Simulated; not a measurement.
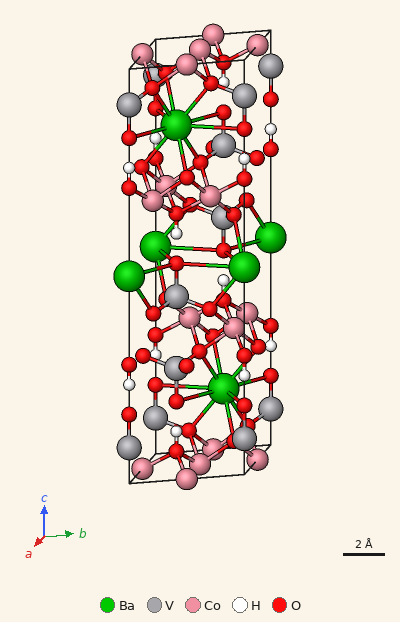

**Figure 1.** The structure (ball-and-stick view of the cell 3 times as large as that of the calculation, set on its symmetry axes, seen slightly off an axis). An atom can appear more than once, as a periodic image.

## BaV$_{2}$Co$_{3}$H$_{2}$O$_{10}$: field-gradient calculation (part 1 of 2)

System: BaV$_{2}$Co$_{3}$H$_{2}$O$_{10}$ (R-3m, 18 atoms in the cell).
Method: DFT, PBE, plane waves, PAW, spin-polarised.

## Output
```
Ba: output.efg is read without spin–orbit coupling, which moves field gradients at and beside such atoms by some per cent and up to a factor of two; PAW files take it under magnetization.noncollinear and magnetization.spin_orbit
Engine: dft, x86_64-unknown-linux-gnu
Pseudopotentials: kind: paw
Pseudopotential: Ba, paw, valence charge 10, recommended cutoff 420 eV (normal), Ba.paw
Pseudopotential: V, paw, valence charge 13, recommended cutoff 420 eV (normal), V.paw
Pseudopotential: Co, paw, valence charge 17, recommended cutoff 420 eV (normal), Co.paw
Pseudopotential: H, paw, valence charge 1, recommended cutoff 420 eV (normal), H.paw
Pseudopotential: O, paw, valence charge 6, recommended cutoff 420 eV (normal), O.paw
Functional definition: PBE
  parameter kappa = 0.804
  parameter beta = 0.06672455060314922
  exchange = pbe_x(kappa = kappa, mu = beta*pi^2/3)
  correlation = pbe_c(beta = beta)
Crystal: 18 atoms, lattice volume = 212.691 Å³
Basis set: ecut = 420 eV, 4127 PW (Γ), exchange–correlation on 108×108×108 points (8 copies of the dense FFT grid, shifted against one another)
Bands: 97, of which v1, the nominal top of the filled ones, is band 75 counted from 1 (74 counted from 0)
Symmetry: 12 space group operations
Space group: R-3m (ITA 166), of the structure as read, at distance tolerance 6.0e-5 Å
Magnetic group: BNS 166.97 (UNI 1327), of the structure as read, at distance tolerance 6.0e-5 Å
k-points: 19 of 125
Non-local potential: Ba, projectors of the file, l = 0: 3, l = 1: 2, l = 2: 2, l = 3: 2
Non-local potential: V, projectors of the file, l = 0: 3, l = 1: 2, l = 2: 3, l = 3: 1
Non-local potential: Co, projectors of the file, l = 0: 3, l = 1: 2, l = 2: 3, l = 3: 1
Non-local potential: H, projectors of the file, l = 0: 2, l = 1: 1
Non-local potential: O, projectors of the file, l = 0: 2, l = 1: 2, l = 2: 1
PAW form: soft (Blöchl's): semilocal exchange-correlation on the pseudo side does not see the compensation charge
PAW one-centre angular grid: Ba, 194 points (default); XC on 64 Gauss nodes
PAW one-centre angular grid: V, 590 points (default); XC on 64 Gauss nodes
PAW one-centre angular grid: Co, 590 points (default); XC on 64 Gauss nodes
PAW one-centre angular grid: H, 110 points (default); XC on 64 Gauss nodes
PAW one-centre angular grid: O, 110 points (default); XC on 64 Gauss nodes
Initial density: superposition of atomic densities (chi_scale 0.1, normalization cell, long waves kept (reshape's long-wave potential 0.01 eV rms))
Starting moments: Σ|m| = 9 μB on 3 of 18 sites
Initial wavefunctions: pseudopotential atomic-orbital guess
Functional: x = pbe(κ = 0.804, μ = 0.2195149727645171), c = pbe(β = 0.06672455060314922)
iter 1 solved again at ethr=2.61e-2 eV; its pass at ethr=1.00e-1 eV (dr2=3.89e1 eV) is discarded
SCF iter   1: F=—  HF=-32866.129192 eV  |F-HF|=—  |Δ(HF+E_count)|=         —  Δρ=1.14e-1 (↑4.19e-2 ↓1.14e-1)  dr2=3.88e1  dr2_m=3.93e0  M=6.526 μB ∫|m|=6.538 μB  β_m=0.30  ethr=2.61e-2  ⟨swp⟩=4.4  Hψ=18401  notcnv=1
Mixer restart at iter 1: flushing history
preconditioner: auto → Kerker (q_TF=auto, 2.571 Å⁻¹)  [metal: Δε(μ)=0.005 eV  Ē_g=10.073 eV  σ=0.020 eV  W_gap=0.06  n_scr=64 (ndim 8)  ℏωp=26.3 eV  f_vac=0.000  D(μ)=31.56/eV (n_scr^D=502)]
spin=Collinear: Kerker preconditioning applied to the charge; magnetization (m = ρ↑ − ρ↓) channel mixes plain (no charge-response kernel on spin).
SCF iter   2: F=—  HF=-32866.140986 eV  |F-HF|=—  |Δ(HF+E_count)|=   1.18e-2  Δρ=3.43e-2 (↑3.43e-2 ↓3.21e-2)  dr2=7.62e0  dr2_m=6.44e-1  M=8.997 μB ∫|m|=9.017 μB  β_m=0.33  ethr=2.60e-2  ⟨swp⟩=3.4  Hψ=7827  notcnv=0  defer=1
SCF iter   3: F=—  HF=-32866.026630 eV  |F-HF|=—  |Δ(HF+E_count)|=   1.14e-1  Δρ=2.40e-2 (↑1.88e-2 ↓2.40e-2)  dr2=3.72e0  dr2_m=2.48e-1  M=8.998 μB ∫|m|=9.031 μB  ethr=5.11e-3  ⟨swp⟩=4.8  Hψ=7731  notcnv=0  defer=52
Mixer restart at iter 3: flushing history
SCF iter   4: F=—  HF=-32866.046595 eV  |F-HF|=—  |Δ(HF+E_count)|=   2.00e-2  Δρ=1.70e-2 (↑1.57e-2 ↓1.70e-2)  dr2=2.33e0  dr2_m=7.92e-3  M=9.000 μB ∫|m|=9.124 μB  ethr=2.50e-3  ⟨swp⟩=6.8  Hψ=11155  notcnv=0  defer=28
iter 5 solved again at ethr=2.25e-5 eV; its pass at ethr=1.56e-3 eV (dr2=3.35e-2 eV) is discarded
SCF iter   5: F=—  HF=-32865.569038 eV  |F-HF|=—  |Δ(HF+E_count)|=   4.78e-1  Δρ=3.65e-3 (↑3.65e-3 ↓2.36e-3)  dr2=4.45e-2  dr2_m=2.51e-3  M=9.000 μB ∫|m|=9.120 μB  ethr=2.25e-5  ⟨swp⟩=6.8  Hψ=18720  notcnv=0  defer=48
Mixer restart at iter 5: flushing history
eigensolver tolerance schedule calibrated: the retry pair's looser diagonalisation under-reported the residual by θ = 0.25 (0.13/decade); ethr = c·dr2/N_el runs at the constant in force after the calibration composes with the one it found (an armed cap, an earlier calibration), c = 5.6e-2
SCF iter   6: F=—  HF=-32865.558579 eV  |F-HF|=—  |Δ(HF+E_count)|=         —  Δρ=6.48e-4 (↑3.07e-4 ↓6.48e-4)  dr2=1.16e-3  dr2_m=7.21e-5  M=9.000 μB ∫|m|=9.128 μB  ethr=1.68e-5  ⟨swp⟩=5.8  Hψ=9178  notcnv=0  defer=47
Mixer restart at iter 6: flushing history
SCF iter   7: F=—  HF=-32865.558650 eV  |F-HF|=—  |Δ(HF+E_count)|=   7.09e-5  Δρ=4.85e-4 (↑4.85e-4 ↓3.23e-4)  dr2=7.17e-4  dr2_m=1.45e-5  M=9.000 μB ∫|m|=9.129 μB  ethr=4.38e-7  ⟨swp⟩=4.5  Hψ=11006  notcnv=0  defer=18
SCF iter   8: F=—  HF=-32865.558414 eV  |F-HF|=—  |Δ(HF+E_count)|=   2.36e-4  Δρ=1.40e-4 (↑1.40e-4 ↓1.37e-4)  dr2=2.35e-4  dr2_m=1.78e-6  M=9.000 μB ∫|m|=9.129 μB  ethr=2.70e-7  ⟨swp⟩=4.3  Hψ=7728  notcnv=0  defer=11
SCF iter   9: F=—  HF=-32865.558385 eV  |F-HF|=—  |Δ(HF+E_count)|=   2.94e-5  Δρ=4.63e-5 (↑3.28e-5 ↓4.63e-5)  dr2=1.09e-5  dr2_m=3.01e-7  M=9.000 μB ∫|m|=9.129 μB  ethr=8.85e-8  ⟨swp⟩=2.2  Hψ=6541  notcnv=0  defer=9
SCF iter  10: F=—  HF=-32865.558383 eV  |F-HF|=—  |Δ(HF+E_count)|=   1.45e-6  Δρ=9.90e-6 (↑9.90e-6 ↓9.47e-6)  dr2=8.97e-7  dr2_m=1.73e-8  M=9.000 μB ∫|m|=9.129 μB  ethr=4.11e-9  ⟨swp⟩=4.3  Hψ=7361  notcnv=0  defer=9
Mixer restart at iter 10: flushing history
SCF iter  11: F=—  HF=-32865.558383 eV  |F-HF|=—  |Δ(HF+E_count)|=   6.69e-8  Δρ=2.88e-6 (↑2.49e-6 ↓2.88e-6)  dr2=3.96e-8  dr2_m=2.93e-9  M=9.000 μB ∫|m|=9.129 μB  β_m=0.33  ethr=3.38e-10  ⟨swp⟩=3.7  Hψ=7562  notcnv=0  defer=8
SCF iter  12: F=-32865.558383 eV  HF=-32865.558383 eV  |F-HF|=1.71e-8  |Δ(HF+E_count)|=   1.82e-9  Δρ=1.84e-6 (↑1.84e-6 ↓1.79e-6)  dr2=2.05e-8  dr2_m=1.87e-9  M=9.000 μB ∫|m|=9.129 μB  ethr=1.49e-11  ⟨swp⟩=4.4  Hψ=9017  notcnv=0  defer=8
SCF 1 converged in 12 iterations: F = -32865.558383 eV  dr2 = 2.05e-8
  Residual-converged pass: ⟨swp⟩=2.3  Hψ=5870  notcnv=0  max |occ|·‖R‖ = 6.6e-6 eV (tolerance 6.7e-6 eV)  dr2=2.03e-8  dr2_m=1.91e-9  dr2_onsite=2.08e-9  max |Δocc| = 1.2e-11
  greatest PAW one-centre occupation: 1.003 electrons in one spin orbital (limit 2), on the Co atom at site 3 (counted from 0), in its partial waves of l = 1
```

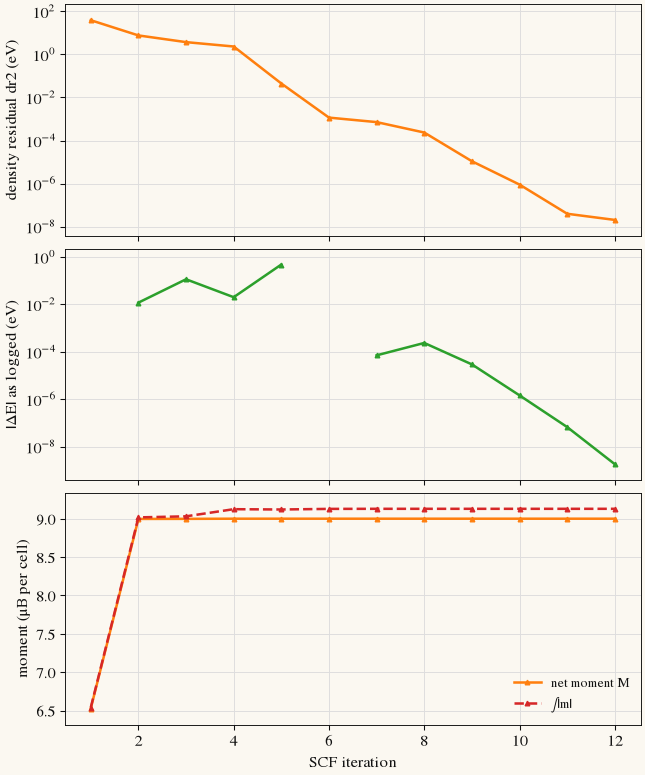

**Figure 2.** Convergence of the self-consistent field: density residual dr2, size of the energy change and magnetic moment against the SCF iteration. The residual falls at every step. The net moment goes from 6.5 to 9.0 μB per cell.

```
SCF converged after 12 iterations
Magnetization: 9.0000 μB (79.0000 up, 70.0000 down)
Absolute magnetization: 9.1292 μB (∫|ρ↑−ρ↓|, with the PAW one-centre terms)
Spin contamination: 0.0442 ħ² per cell (⟨S²⟩ above its minimum at these occupations)
Per-site moments (μB) at R_I (Å): [(0.0005785197242642207, 1.1662682245758864), (0.07966734447775212, 0.6935460542643599), (0.07966734447775224, 0.69354605426436), (2.4297899834922445, 0.8120436652329408), (2.4297899834922445, 0.8120436652329408), (2.429789983492242, 0.8120436652329408), (0.001577808155350245, 0.41880069007357773), (0.0015778081553501772, 0.418800690073577), (-0.005487142888897539, 0.624466887470909), (-0.0054871428888974534, 0.6244668874709085), (0.07562419686516468, 0.7248567803224057), (0.07562419686516479, 0.7248567803224057), (0.0756241968651649, 0.7248567803224057), (0.07562419686516475, 0.7248567803224053), (0.07562419686516472, 0.7248567803224053), (0.07562419686516472, 0.7248567803224053), (0.09489138658919691, 0.41880069007357773), (0.09489138658919659, 0.418800690073577)]
Free energy (F): -32865.558383 eV
Harris-Foulkes:  -32865.558383 eV  (|F-HF|=1.71e-8)
Internal energy: -32865.558355 eV  (E = F + TS)
E sigma→0 (E₀):  -32865.558369 eV
Entropy (-TS):   -0.000028 eV (-0.002 meV/atom)
Fermi energy:    8.765878 eV
--- Per-component energies (eV) ---
  E_band       = -1878.940747
  E_kinetic    = 3942.839393
  E_local      = -22018.458215  (includes V_loc(G=0)·N_el)
  E_nonlocal   = 1832.203963
  E_hartree    = 9322.891956
  E_xc         = -1648.413017
  E_vxc        = -2028.288552  (∫ρ·V_xc dr)
  E_paw        = -13580.355961  (= ΣΔE_a)
  E_vpaw       = -2253.034807  (= ΣTr[D̂ρ^β])
  E_aug_tail   = 0.023081  (compensation charges beyond the density's cutoff)
  E_ewald      = -10716.289554
  E_smearing   = -0.000028  (= −TS)
  E_closure    = 0.000000  (closes the sum)
  Σ components = -32865.558383   (vs F -32865.558383, Δ=0.00e0)
--- Forces (eV/Å), atoms counted from 1 ---
  atom   1  Ba    -0.00000000     0.00000000     0.00000000
  atom   2  V      0.00000000     0.00000000    -0.00153204
  atom   3  V      0.00000000    -0.00000000     0.00153204
  atom   4  Co     0.00000000     0.00000000     0.00000000
  atom   5  Co    -0.00000000    -0.00000000    -0.00000000
  atom   6  Co     0.00000000     0.00000000     0.00000000
  atom   7  H      0.00000000    -0.00000000     0.00031913
  atom   8  H     -0.00000000     0.00000000    -0.00031913
  atom   9  O      0.00000000     0.00000000    -0.00915061
  atom  10  O      0.00000000    -0.00000000     0.00915061
  atom  11  O     -0.00648070     0.00374164     0.00319646
  atom  12  O      0.00000000    -0.00748327     0.00319646
  atom  13  O      0.00648070     0.00374164     0.00319646
  atom  14  O      0.00648070    -0.00374164    -0.00319646
  atom  15  O     -0.00648070    -0.00374164    -0.00319646
  atom  16  O      0.00000000     0.00748327    -0.00319646
  atom  17  O      0.00000000    -0.00000000     0.00554807
  atom  18  O      0.00000000     0.00000000    -0.00554807
  max |Σ_I F_I| component: 3.47e-18 eV/Å
--- Stress (GPa, compression-positive) ---
       -0.608132       0.000000       0.000000
        0.000000      -0.608132      -0.000000
        0.000000      -0.000000       1.207228
  P = ⅓ Tr σ = -0.0030 GPa (-0.030 kbar)
```

The run behind this (18 atoms in its input) took 10 min of wall time on 2 threads of Intel Xeon at 2.5 GHz (Skylake/Cascade Lake), with a peak memory of 2.4 GiB. Launch command: `dft run input.yaml --threads 2 --pin off --max-ram 5120MiB --backend cpu --events-out ev --progress --plain --runs-dir out`. The host was shared, and the program was a development build.
